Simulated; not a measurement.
## Single-point calculation, with input and output: CH4AlBO

CH4AlBO, computed with RKS B3LYP-D4/def2-TZVPP.

The geometry comes from this level: PBE0-D4/def2-TZVP.

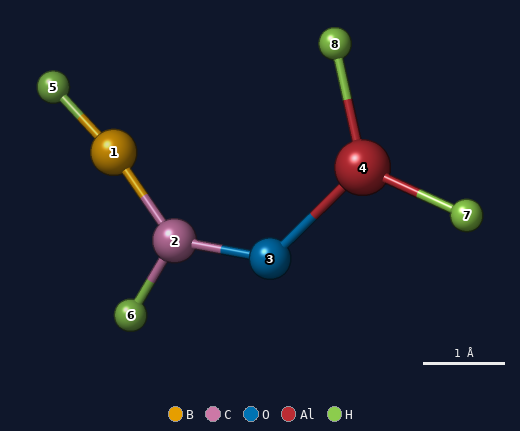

Figure 1. The structure as given in the input (ball-and-stick view, seen at a tilt; atoms are numbered from 1 in the order of the input). Sticks mark near contacts. Bond lengths as drawn: Al–H 1.57 to 1.58 Å, Al–O 1.70 Å, B–C 1.39 Å, B–H 1.17 Å, C–H 1.10 Å and C–O 1.35 Å.

Input:
```yaml
crystal:
  periodic: [false, false, false]
  atoms:
    - {symbol: B, position_ang: [1.089795, -0.918482, 1.079085]}
    - {symbol: C, position_ang: [0.568689, -0.939040, -0.210042]}
    - {symbol: O, position_ang: [-0.267007, -0.185014, -0.963535]}
    - {symbol: Al, position_ang: [-1.094349, 1.241538, -0.548553]}
    - {symbol: H, position_ang: [1.610671, -1.044354, 2.124000]}
    - {symbol: H, position_ang: [0.964772, -1.823461, -0.734527]}
    - {symbol: H, position_ang: [-2.000171, 1.877256, -1.667202]}
    - {symbol: H, position_ang: [-0.872401, 1.791560, 0.920775]}
basis:
  gaussian: {orbitals: def2-TZVPP}
hamiltonian: {xc: {name: B3LYP}, dispersion: d4}
```

Command:
```bash
dft run in.yaml --threads 2 --pin off --events-out ev --progress --plain --max-ram 4352MiB
```

The program's output:
```
Functional definition: B3LYP
  name "B3LYP"
  cite "Stephens, Devlin, Chabalowski & Frisch, J. Phys. Chem. 98, 11623 (1994) doi:10.1021/j100096a001"
  cite "Becke, Phys. Rev. A 38, 3098 (1988) doi:10.1103/PhysRevA.38.3098"
  cite "Lee, Yang & Parr, Phys. Rev. B 37, 785 (1988) doi:10.1103/PhysRevB.37.785"
  cite "Vosko, Wilk & Nusair, Can. J. Phys. 58, 1200 (1980) doi:10.1139/p80-159"
  parameter a0 = 0.2
  parameter ax = 0.72
  parameter ac = 0.81
  exchange = (1 - a0 - ax)*slater_x + ax*b88_x + a0*exact_x
  correlation = (1 - ac)*vwn_rpa_c + ac*lyp_c
1029 factors; their error is unknown
mean field evaluation 1: about -10414.7799 eV, gradient 6.4e1 eV
mean field evaluation 2: about -10377.0657 eV, gradient 1.4e2 eV
mean field evaluation 4: about -10423.0150 eV, gradient 1.2e1 eV
mean field evaluation 8: about -10423.2769 eV, gradient 1.9e-1 eV
mean field evaluation 16: about -10423.2832 eV, gradient 7.4e-5 eV
mean field -10423.28322993 eV, -383.0485935446 hartree, gradient 7.4e-5 eV, S^2 0.000000; 0 other end points of the search recorded, 0 dependent functions left out
reference -10423.28351866 eV, -383.0486041555 hartree; 18, 18 occupied and 173, 173 virtual orbitals, 1029 factors
Total energy: -10423.51645808 eV, -383.0571645214 hartree
```

Results in brief:

```json
{"quantity": "outcome", "value": "converged"}
{"quantity": "total energy", "value": "−10423.5165 eV"}
{"quantity": "mean-field energy", "value": "−10423.2835 eV"}
{"quantity": "dispersion energy", "value": "−0.2329 eV"}
{"quantity": "SCF solution under orbital rotations", "value": "stable"}
{"quantity": "hardware", "value": "2 threads of Arm Neoverse V2, 23 GiB of memory available, shared host"}
{"quantity": "wall time", "value": "2.6 s (CPU time 5 s)"}
{"quantity": "peak memory", "value": "0.38 GiB"}
```
